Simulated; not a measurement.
# C₂H₅AlSi: single points with varied inputs, part 2 of 2

Gaussian basis; the settings change from run to run.

### 7 RPBE/def2-TZVP

Set apart from the defaults: D3(BJ) with three-body dispersion.

in.yaml reads:

```yaml
crystal:
  periodic: [false, false, false]
  atoms:
    - {symbol: C, position_ang: [0.181434, 1.094866, -2.179652]}
    - {symbol: C, position_ang: [0.484255, 0.821759, -1.042503]}
    - {symbol: Si, position_ang: [0.810966, 0.304150, 0.684604]}
    - {symbol: Al, position_ang: [-1.023074, -1.280783, 1.083037]}
    - {symbol: H, position_ang: [-0.068945, 1.350428, -3.183866]}
    - {symbol: H, position_ang: [0.793184, 1.519246, 1.544059]}
    - {symbol: H, position_ang: [2.177548, -0.282748, 0.742464]}
    - {symbol: H, position_ang: [-0.845277, -2.813869, 0.710882]}
    - {symbol: H, position_ang: [-2.421593, -0.759351, 1.623976]}
basis:
  gaussian: {orbitals: def2-TZVP}
hamiltonian: {xc: {name: RPBE}, dispersion: d3bjatm}
output: {forces: true}
```

Started as:

```
> dft run in.yaml --threads 2 --pin off --events-out ev --progress --plain --max-ram 4352MiB
```

Output, shortened:

```text
Functional definition: RPBE
  name "RPBE"
  cite "Hammer, Hansen & Nørskov, Phys. Rev. B 59, 7413 (1999) doi:10.1103/PhysRevB.59.7413"
  cite "Perdew, Burke & Ernzerhof, Phys. Rev. Lett. 77, 3865 (1996) doi:10.1103/PhysRevLett.77.3865"
[...]
1091 factors; their error is unknown
[...]
mean field -16627.72553952 eV, -611.0576429002 hartree, gradient 4.1e-5 eV, S^2 0.000000; 0 other end points of the search recorded, 0 dependent functions left out
[...]
reference -16627.72559091 eV, -611.0576447889 hartree; 22, 22 occupied and 144, 144 virtual orbitals, 1091 factors
Total energy: -16628.91253910 eV, -611.1012643302 hartree
Atom 0 at     0.181434     1.094866    -2.179652 Å, force    -0.307544     0.250462    -1.088136 eV/Å
Atom 1 at     0.484255     0.821759    -1.042503 Å, force     0.305731    -0.317084     1.237429 eV/Å
Atom 2 at     0.810966     0.304150     0.684604 Å, force    -0.166205    -0.124480    -0.004314 eV/Å
Atom 3 at    -1.023074    -1.280783     1.083037 Å, force     0.186452     0.166412    -0.054217 eV/Å
Atom 4 at    -0.068945     1.350428    -3.183866 Å, force    -0.049908     0.056264    -0.215812 eV/Å
Atom 5 at     0.793184     1.519246     1.544059 Å, force    -0.000658     0.148778     0.108034 eV/Å
Atom 6 at     2.177548    -0.282748     0.742464 Å, force     0.169035    -0.072479     0.009626 eV/Å
Atom 7 at    -0.845277    -2.813869     0.710882 Å, force     0.018455    -0.166977    -0.046588 eV/Å
Atom 8 at    -2.421593    -0.759351     1.623976 Å, force    -0.155359     0.059103     0.053979 eV/Å
Dipole moment:    -0.043185    -0.029137    -0.008919 e Å
```

It took 4.4 s on 2 threads of Arm Neoverse N1, shared host.

Largest force 1.313 eV/Å, dipole 0.25 D.

### 8 PBE-QIDH/def2-TZVPD

in.yaml: that of step 7 with these lines changed.

```diff
@@ -13,4 +13,4 @@
 basis:
-  gaussian: {orbitals: def2-TZVP}
-hamiltonian: {xc: {name: RPBE}, dispersion: d3bjatm}
+  gaussian: {orbitals: def2-TZVPD}
+hamiltonian: {xc: {name: PBE-QIDH}}
 output: {forces: true}
```

The command is unchanged.

Output, shortened:

```text
Functional definition: PBE-QIDH
  name "PBE-QIDH"
  cite "Brémond, Sancho-García, Pérez-Jiménez & Adamo, J. Chem. Phys. 141, 031101 (2014) doi:10.1063/1.4890314"
  cite "Perdew, Burke & Ernzerhof, Phys. Rev. Lett. 77, 3865 (1996) doi:10.1103/PhysRevLett.77.3865"
[...]
1376 factors; integrals over basis functions are off by at most 8.0e-4 eV
[...]
mean field -16609.20002402 eV, -610.3768427627 hartree, gradient 1.0e-5 eV, S^2 0.000000; 0 other end points of the search recorded, 0 dependent functions left out
12 core orbitals not correlated: weight in the atoms' cores, before any rotation towards them, 1.000 or more for the frozen orbitals, at most 0.000 for the correlated occupied ones
reference -16609.20004132 eV, -610.3768433985 hartree; 10, 10 occupied and 183, 183 virtual orbitals, 1376 factors
second order -15.29416670 eV of doubles, -0.00000000 eV of singles
[...]
Total energy: -16614.29809689 eV, -610.5641934850 hartree
Atom 0 at     0.181434     1.094866    -2.179652 Å, force    -0.069408     0.076747    -0.284118 eV/Å
Atom 1 at     0.484255     0.821759    -1.042503 Å, force     0.055034    -0.026399     0.149988 eV/Å
Atom 2 at     0.810966     0.304150     0.684604 Å, force     0.095196     0.035113     0.088744 eV/Å
Atom 3 at    -1.023074    -1.280783     1.083037 Å, force    -0.064433    -0.060699     0.023423 eV/Å
Atom 4 at    -0.068945     1.350428    -3.183866 Å, force     0.031449    -0.032336     0.122388 eV/Å
Atom 5 at     0.793184     1.519246     1.544059 Å, force     0.000357    -0.109313    -0.082479 eV/Å
Atom 6 at     2.177548    -0.282748     0.742464 Å, force    -0.125281     0.053717    -0.009957 eV/Å
Atom 7 at    -0.845277    -2.813869     0.710882 Å, force    -0.012744     0.098679     0.025777 eV/Å
Atom 8 at    -2.421593    -0.759351     1.623976 Å, force     0.089830    -0.035510    -0.033765 eV/Å
Dipole moment:    -0.045521    -0.031778    -0.007084 e Å
```

Run time: 41 s. Hardware: 2 threads of Arm Neoverse N1, shared host; peak memory 0.67 GiB.

Largest force 0.302 eV/Å, dipole 0.27 D.

### 9 PBE/def2-SVPD

Set apart from the defaults: atoms shaken by 0.03 Å, D3(BJ) dispersion.

in.yaml reads:

```yaml
crystal:
  periodic: [false, false, false]
  atoms:
    - {symbol: C, position_ang: [0.182660, 1.069851, -2.191797]}
    - {symbol: C, position_ang: [0.470197, 0.831222, -1.040714]}
    - {symbol: Si, position_ang: [0.797000, 0.290508, 0.691535]}
    - {symbol: Al, position_ang: [-0.978209, -1.323590, 1.137245]}
    - {symbol: H, position_ang: [-0.017839, 1.397195, -3.185026]}
    - {symbol: H, position_ang: [0.772092, 1.559833, 1.581156]}
    - {symbol: H, position_ang: [2.214055, -0.286440, 0.715025]}
    - {symbol: H, position_ang: [-0.824353, -2.857590, 0.766015]}
    - {symbol: H, position_ang: [-2.445869, -0.747427, 1.647536]}
basis:
  gaussian: {orbitals: def2-SVPD}
hamiltonian: {xc: {name: PBE}, dispersion: d3bj}
output: {forces: true}
```

The command is unchanged.

Output, shortened:

```text
Functional definition: PBE
  name "PBE"
  cite "Perdew, Burke & Ernzerhof, Phys. Rev. Lett. 77, 3865 (1996) doi:10.1103/PhysRevLett.77.3865"
  parent pbe
[...]
1115 factors; their error is unknown
[...]
mean field -16610.52180010 eV, -610.4254171376 hartree, gradient 1.6e-5 eV, S^2 0.000000; 0 other end points of the search recorded, 0 dependent functions left out
[...]
reference -16610.52185897 eV, -610.4254193009 hartree; 22, 22 occupied and 106, 106 virtual orbitals, 1115 factors
Total energy: -16610.70147332 eV, -610.4320200065 hartree
Atom 0 at     0.182660     1.069851    -2.191797 Å, force    -0.311865     0.475311    -1.354491 eV/Å
Atom 1 at     0.470197     0.831222    -1.040714 Å, force     0.409368    -0.585734     1.933078 eV/Å
Atom 2 at     0.797000     0.290508     0.691535 Å, force     0.572295     0.534402     0.363683 eV/Å
Atom 3 at    -0.978209    -1.323590     1.137245 Å, force    -0.807801     0.330465     0.127899 eV/Å
Atom 4 at    -0.017839     1.397195    -3.185026 Å, force    -0.165123     0.075641    -0.635521 eV/Å
Atom 5 at     0.772092     1.559833     1.581156 Å, force     0.024253    -0.565336    -0.342825 eV/Å
Atom 6 at     2.214055    -0.286440     0.715025 Å, force    -0.331191     0.159671     0.046272 eV/Å
Atom 7 at    -0.824353    -2.857590     0.766015 Å, force     0.051795    -0.178244     0.005177 eV/Å
Atom 8 at    -2.445869    -0.747427     1.647536 Å, force     0.558270    -0.246176    -0.143271 eV/Å
Dipole moment:    -0.005763    -0.055079     0.011142 e Å
```

It took 3.7 s on 2 threads of Arm Neoverse N1, shared host.

Largest force 2.061 eV/Å, dipole 0.27 D.

### 10 BLYP/aug-cc-pVDZ

Options: multiplicity 3, coordinates scaled by 0.96, D4 dispersion.

in.yaml reads:

```yaml
crystal:
  periodic: [false, false, false]
  atoms:
    - {symbol: C, position_ang: [0.174177, 1.051071, -2.092466]}
    - {symbol: C, position_ang: [0.464885, 0.788888, -1.000803]}
    - {symbol: Si, position_ang: [0.778527, 0.291984, 0.657219]}
    - {symbol: Al, position_ang: [-0.982151, -1.229552, 1.039715]}
    - {symbol: H, position_ang: [-0.066187, 1.296411, -3.056511]}
    - {symbol: H, position_ang: [0.761457, 1.458477, 1.482296]}
    - {symbol: H, position_ang: [2.090446, -0.271438, 0.712765]}
    - {symbol: H, position_ang: [-0.811466, -2.701314, 0.682447]}
    - {symbol: H, position_ang: [-2.324730, -0.728977, 1.559017]}
basis:
  gaussian: {orbitals: aug-cc-pVDZ}
magnetization: {spin_polarized: true, initial_magnetization: 2}
hamiltonian: {xc: {name: BLYP}, dispersion: d4}
output: {forces: true}
```

Same command.

Output, shortened:

```text
Functional definition: BLYP
  name "BLYP"
  cite "Becke, Phys. Rev. A 38, 3098 (1988) doi:10.1103/PhysRevA.38.3098"
  cite "Lee, Yang & Parr, Phys. Rev. B 37, 785 (1988) doi:10.1103/PhysRevB.37.785"
[...]
1429 factors; their error is unknown
[...]
mean field -16622.40568157 eV, -610.8621417263 hartree, gradient 1.6e-5 eV, S^2 2.003719; 4 other end points of the search recorded, 0 dependent functions left out
[...]
reference -16622.40621817 eV, -610.8621614461 hartree; 23, 21 occupied and 122, 124 virtual orbitals, 1429 factors
Total energy: -16622.81438845 eV, -610.8771614272 hartree
Atom 0 at     0.174177     1.051071    -2.092466 Å, force    -1.689396     1.648446    -6.622901 eV/Å
Atom 1 at     0.464885     0.788888    -1.000803 Å, force     1.963915    -1.580762     6.942115 eV/Å
Atom 2 at     0.778527     0.291984     0.657219 Å, force     0.582207     0.326477     0.273002 eV/Å
Atom 3 at    -0.982151    -1.229552     1.039715 Å, force    -0.916229    -0.933825     0.516864 eV/Å
Atom 4 at    -0.066187     1.296411    -3.056511 Å, force    -0.586925     0.524757    -2.191525 eV/Å
Atom 5 at     0.761457     1.458477     1.482296 Å, force    -0.402542     1.114534     1.013065 eV/Å
Atom 6 at     2.090446    -0.271438     0.712765 Å, force     1.208510    -0.982476     0.080115 eV/Å
Atom 7 at    -0.811466    -2.701314     0.682447 Å, force     0.640316    -0.996862    -0.422499 eV/Å
Atom 8 at    -2.324730    -0.728977     1.559017 Å, force    -0.799855     0.879710     0.411764 eV/Å
Dipole moment:     0.296550     0.412976    -0.416614 e Å
```

Run time: 21 s. Hardware: 2 threads of Arm Neoverse N1, shared host; peak memory 0.31 GiB.

Largest force 7.386 eV/Å, dipole 3.16 D, ⟨S²⟩ 2.004.

### 11 All runs side by side

| level | charge | multiplicity | geometry | functions | energy (eV) | time |
| --- | --- | --- | --- | --- | --- | --- |
| HSE06/aug-cc-pVDZ | 0 | 1 | scaled, point charge | 145 | -16617.595 | 6 s |
| r2SCAN50/def2-SVPD | 0 | 1 | shaken | 128 | -16615.180 | 56 s |
| B3LYP5/cc-pVTZ | 0 | 1 | relaxed | 198 | -16625.760 | 3.3 s |
| B3LYP/def2-SVPD | 0 | 1 | relaxed | 128 | -16622.824 | 5.5 s |
| BHLYP/def2-TZVPP | 0 | 1 | shaken | 216 | -16627.010 | 44 s |
| RPBE/def2-TZVP | 0 | 1 | relaxed | 166 | -16628.913 | 4.4 s |
| PBE-QIDH/def2-TZVPD | 0 | 1 | relaxed | 205 | -16614.298 | 41 s |
| PBE/def2-SVPD | 0 | 1 | shaken | 128 | -16610.701 | 3.7 s |
| BLYP/aug-cc-pVDZ | 0 | 3 | scaled | 145 | -16622.814 | 21 s |

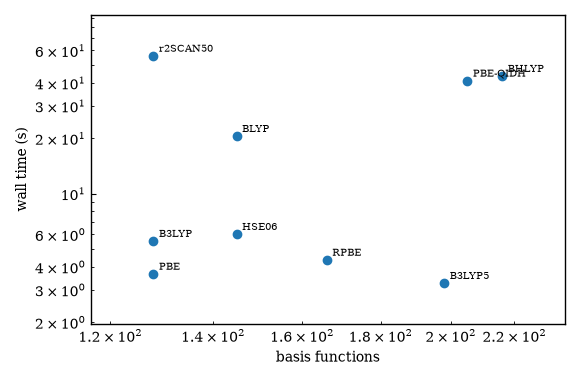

Wall time against the number of basis functions (shared host).

### 12 Summary of results

What follows sums up all 2 parts.

| quantity | value |
| --- | --- |
| runs | 9 |
| quickest | B3LYP5/cc-pVTZ, 3.3 s |
| slowest | r2SCAN50/def2-SVPD, 56 s |
| spread of total energies, same state and geometry | 14.6 eV |
| dipole, same state and geometry | 0.25 to 0.27 D |

In words: r2SCAN50/def2-SVPD took 17 times as long as B3LYP5/cc-pVTZ. The jobs differ in tasks and options as well as level. Total energies at one charge and spin differ by 15 eV between levels, so only differences within one level mean anything. At the PBE0-D4/def2-TZVP geometry and in the same state, runs without warnings or point charges leave forces up to 1.31 eV/Å (RPBE/def2-TZVP), against 10.6 eV/Å where the atoms were moved.
